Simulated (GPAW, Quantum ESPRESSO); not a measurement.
# Ti K-edge XANES of KTiS2 (R3m), part 5 of 5

Do two independent programs agree on the Ti K edge of KTiS2 (R3m)? The same cell and functional are run with XSpectra and with GPAW.

Quantum ESPRESSO 7.5 and GPAW 26.7.0; core-hole supercells, plane-wave PAW LDA.

So far. Step 8 (Spectrum with XCH, Ti atom 1 (Quantum ESPRESSO)): The total-energy difference is 4971.84 eV. One term is added: -22.68 eV, since the hole is spin-paired here and a spin-polarised one costs that much less in the free atom (computed apart). The photon energy is then 4949.16 eV. The tabulated edge of the element is 4966 eV. The functional leaves an error in such absolute values: in the free atom LDA prices this hole 13.2 eV below PBE (computed apart), and PBE is itself good to a few eV.

### 13. Spectrum with XCH, Ti atom 1 (GPAW) (continued)

Level of this step: X-ray absorption from dipole matrix elements to empty bands, plane-wave PAW LDA (GPAW).

The Ti K spectrum, Ti atom 1, excited-electron core hole (neutral cell) (energy from the lowest empty level; intensity scaled to a mean of 1 over the first 20 eV; polarised curves are means over the symmetry-equivalent atoms):

| E (eV) | isotropic | ε ⊥ c | ε ∥ c |
| --- | --- | --- | --- |
| -2.0 | 0.00 | 0.00 | 0.00 |
| -0.5 | 0.01 | 0.02 | 0.00 |
| 1.0 | 0.13 | 0.18 | 0.01 |
| 2.5 | 0.09 | 0.11 | 0.07 |
| 4.0 | 0.26 | 0.27 | 0.23 |
| 5.5 | 1.02 | 0.88 | 1.31 |
| 7.0 | 1.28 | 1.37 | 1.10 |
| 8.5 | 1.87 | 1.79 | 2.05 |
| 10.0 | 1.39 | 1.41 | 1.37 |
| 11.5 | 0.95 | 0.96 | 0.92 |
| 13.0 | 1.10 | 1.13 | 1.05 |
| 14.5 | 1.11 | 1.09 | 1.14 |
| 16.0 | 1.11 | 1.03 | 1.25 |
| 17.5 | 1.33 | 1.35 | 1.28 |
| 19.0 | 1.39 | 1.46 | 1.26 |
| 20.5 | 1.21 | 1.22 | 1.19 |
| 22.0 | 1.17 | 1.16 | 1.19 |
| 23.5 | 1.17 | 1.19 | 1.14 |
| 25.0 | 1.11 | 1.13 | 1.09 |
| 26.5 | 1.11 | 1.12 | 1.07 |
| 28.0 | 1.09 | 1.11 | 1.06 |
| 29.5 | 1.03 | 1.03 | 1.04 |

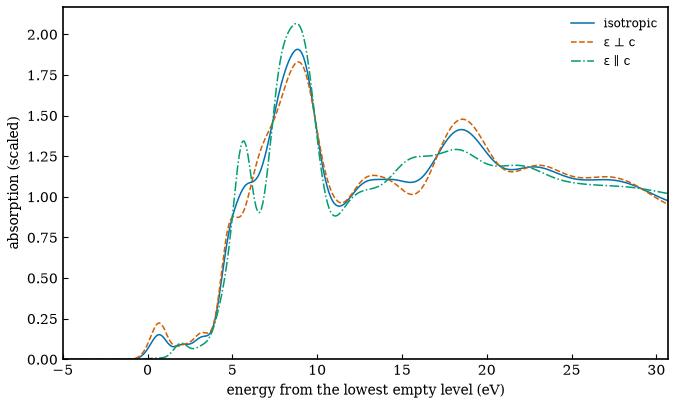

The Ti K edge, Ti atom 1, excited-electron core hole (neutral cell): main maxima at 0.7, 8.8 and 18.5 eV.

Main maxima below 30 eV (height): 0.7 eV (0.15), 8.8 eV (1.91) and 18.5 eV (1.41). 

The total-energy difference is 4970.65 eV. With the free-atom term of -22.68 eV for this edge, the photon energy is 4947.97 eV.

### 14. The two programs side by side

The line shapes differ (Lorentzian half width 0.47 eV up to 4 eV, rising linearly to 1.75 eV at 25 eV (not a setting of the program: the run's 0.4 eV curve was folded afterwards with a further Lorentzian), against Gaussian full width 0.94 eV up to 4 eV, rising linearly to 3.5 eV at 25 eV), so both get a further Gaussian of 1.5 eV full width before they are compared; the Lorentzian tails remain.

```
E (eV)  XSpectra  GPAW
 -2.00      0.06  0.00
 -1.25      0.07  0.01
 -0.50      0.09  0.03
  0.25      0.13  0.09
  1.00      0.15  0.11
  1.75      0.17  0.10
  2.50      0.21  0.11
  3.25      0.29  0.17
  4.00      0.44  0.37
  4.75      0.65  0.69
  5.50      0.86  0.96
  6.25      1.01  1.13
  7.00      1.17  1.33
  7.75      1.35  1.60
  8.50      1.47  1.78
  9.25      1.47  1.71
 10.00      1.32  1.41
 10.75      1.17  1.11
 11.50      1.10  1.00
 12.25      1.11  1.03
 13.00      1.15  1.08
 13.75      1.17  1.10
 14.50      1.19  1.10
 15.25      1.21  1.10
 16.00      1.24  1.13
 16.75      1.30  1.21
 17.50      1.37  1.31
 18.25      1.42  1.38
 19.00      1.43  1.37
 19.75      1.40  1.30
 20.50      1.36  1.23
 21.25      1.33  1.19
 22.00      1.33  1.18
 22.75      1.34  1.18
 23.50      1.33  1.17
 24.25      1.32  1.14
 25.00      1.30  1.12
 25.75      1.30  1.11
 26.50      1.30  1.10
 27.25      1.31  1.10
 28.00      1.30  1.09
 28.75      1.29  1.06
 29.50      1.27  1.03
 30.25      1.24  1.01
```

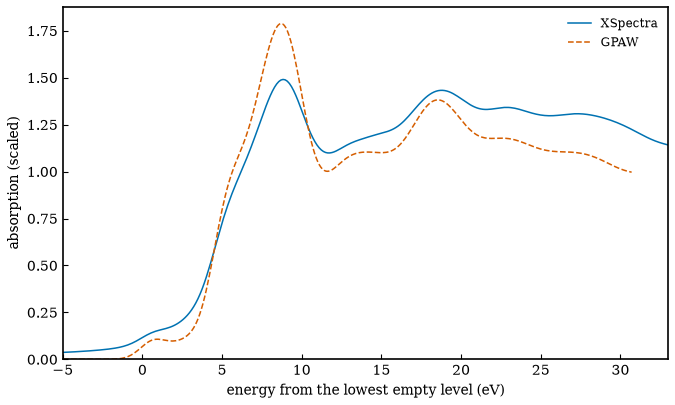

XSpectra and GPAW after a common extra broadening.

```
                                                                          XSpectra        GPAW
                                                k mesh of the spectrum       5×5×3       4×4×3
                                                           cutoff (eV)         558         500
highest intensity below 24 eV after the common broadening, eV (height)  8.8 (1.49)  8.7 (1.79)
                                    zero, corrected photon energy (eV)      4949.2      4948.0
                                    core time, hole field and spectrum      23 min      –
```

### 15. With and without the hole

XSpectra's curves. Both curves are counted from their own zero, so only the shift of weight within the empty states shows.

```
E (eV)  no hole   XCH
  -2.0     0.03  0.03
  -1.0     0.04  0.03
   0.0     0.08  0.08
   1.0     0.12  0.12
   2.0     0.13  0.12
   3.0     0.18  0.17
   4.0     0.31  0.27
   5.0     0.68  0.68
   6.0     0.92  0.90
   7.0     1.08  1.11
   8.0     1.51  1.46
   9.0     1.70  1.74
  10.0     1.31  1.32
  11.0     0.94  0.97
  12.0     1.09  1.00
  13.0     1.13  1.19
  14.0     1.11  1.11
  15.0     1.25  1.27
  16.0     1.08  1.11
  17.0     1.32  1.32
  18.0     1.51  1.59
  19.0     1.78  1.69
  20.0     1.38  1.49
  21.0     1.25  1.25
  22.0     1.43  1.39
  23.0     1.50  1.63
  24.0     1.45  1.33
  25.0     1.37  1.52
  26.0     1.33  1.30
  27.0     1.49  1.56
  28.0     1.52  1.40
  29.0     1.41  1.43
  30.0     1.38  1.39
  31.0     1.28  1.33
  32.0     1.26  1.17
```

With each curve scaled to its own mean, the area from −2 to 6 eV with the hole is 1.9 against 2.0, and the centre of weight from −1 to 20 eV moves by +0.1 eV (first and strongest maxima below 20 eV: 9.4 eV (1.74), 14.6 eV (1.28) and 19.0 eV (1.78) without the hole, 9.1 eV (1.75), 14.8 eV (1.29) and 19.1 eV (1.70) with it), a small effect on these measures.

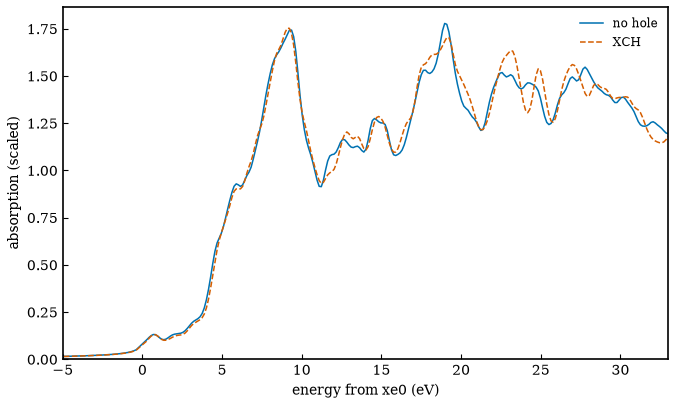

The Ti K edge with and without the core hole, each from its own zero; the highest intensity below 24 eV lies at 9.1 eV with the hole.

### 16. What came out

```
absorber and edge                                     : Ti K, atom 1 of the ground-state input (counted from 1)
surroundings                                          : 3 S at 2.51 Å and 3 S at 2.52 Å (octahedral, site symmetry 3m)
highest intensity below 24 eV (XSpectra, narrow line) : 9.1 eV above the zero, height 1.75
photon energy of the zero, with the added terms       : 4949.2 eV (raw 4971.8 eV; LDA puts this hole about 13 eV below PBE, itself good to a few eV)
```

In words: The two programs agree on the overall shape: 14 % r.m.s. remains over the first 14 eV after a relative shift of 0.2 eV, and their photon-energy zeros differ by 1.2 eV. What differs may come from the PAW partial waves, meshes, cutoffs and line shapes. In XSpectra the Ti K edge of atom 1, with 3 S at 2.51 Å and 3 S at 2.52 Å (octahedral, site symmetry 3m), has its highest intensity of the first 24 eV at 9.1 eV above the zero, near 4958 eV in photon energy (LDA puts this hole about 13 eV below PBE, itself good to a few eV), 1.8 times the mean level of the first 20 eV (Lorentzian half width 0.4 eV). In XSpectra: With each curve scaled to its own mean, the area from −2 to 6 eV with the hole is 1.9 against 2.0, and the centre of weight from −1 to 20 eV moves by +0.1 eV (first and strongest maxima below 20 eV: 9.4 eV (1.74), 14.6 eV (1.28) and 19.0 eV (1.78) without the hole, 9.1 eV (1.75), 14.8 eV (1.29) and 19.1 eV (1.70) with it), a small effect on these measures. The quadrupole part peaks at 0.5 eV with 2.0 % of the dipole spectrum's mean level. In XSpectra, at the Ti K edge of atom 1 polarisation matters most near 15.4 eV, where the curves differ by 0.4 on this scale. 3 further runs of this session are left out of this account as redundant. The primitive cell holds an odd number of electrons, so a spin-paired run has to come out metallic; that is right for a metal, but some such compounds are magnetic or distorted insulators. Quadrupole 1s→3d transitions, which feed the pre-edge, are not in the dipole spectrum. The holes are only 6.3 Å apart, so the shape is probably not converged with cell size; no larger cell was run here. Lifetime broadening is put in by hand, and intensities beyond about 20 eV depend on it and on the partial waves. The structure is a computed Materials Project entry and may be a hypothetical form.

Measured cost of this study's runs, whether or not they are used above (LDA, KTiS2), all on 4 MPI ranks of Arm Neoverse V2, shared host:

| program | run | atoms | k-mesh | cutoff | spectrum's k-mesh | empty bands | core hole | wall time |
| --- | --- | --- | --- | --- | --- | --- | --- | --- |
| Quantum ESPRESSO's pw.x | SCF | 4 | 9×9×9 | 41 Ry | – | – | – | 47 s |
| Quantum ESPRESSO's xspectra.x | absorption spectrum | 4 | 8×8×8 | 41 Ry | – | – | – | 6.3 min |
| Quantum ESPRESSO's pw.x | SCF | 12 | 5×5×4 | 41 Ry | – | – | XCH | 1.9 min |
| Quantum ESPRESSO's xspectra.x | absorption spectrum | 12 | 5×5×3 | 41 Ry | – | – | XCH | 3.8 min |

Each time is that of one step. Some steps read the files of earlier runs, which need not all be listed here.

[Banner, clock and machine lines of the logs are left out without a mark of their own.]

[Logs are printed without paths, hosts, clocks, repeated set-up lines and the standing remarks that a program may print on its own settings, such as how far it seeks lower states.]

[Hosts, paths, dates, database ids (printed as entryN), source tags and the programs' standing remarks are cut or masked in the printed files.]

[Lists of maxima count a maximum above −3 eV only where it reaches 4 % of the highest in the window and stands out from its surroundings by 2 % of it (1.5 % where it reaches 55 %); shoulders and weaker maxima are passed over, and of the rest the first, up to two pre-edge ones and the few strongest are named.]
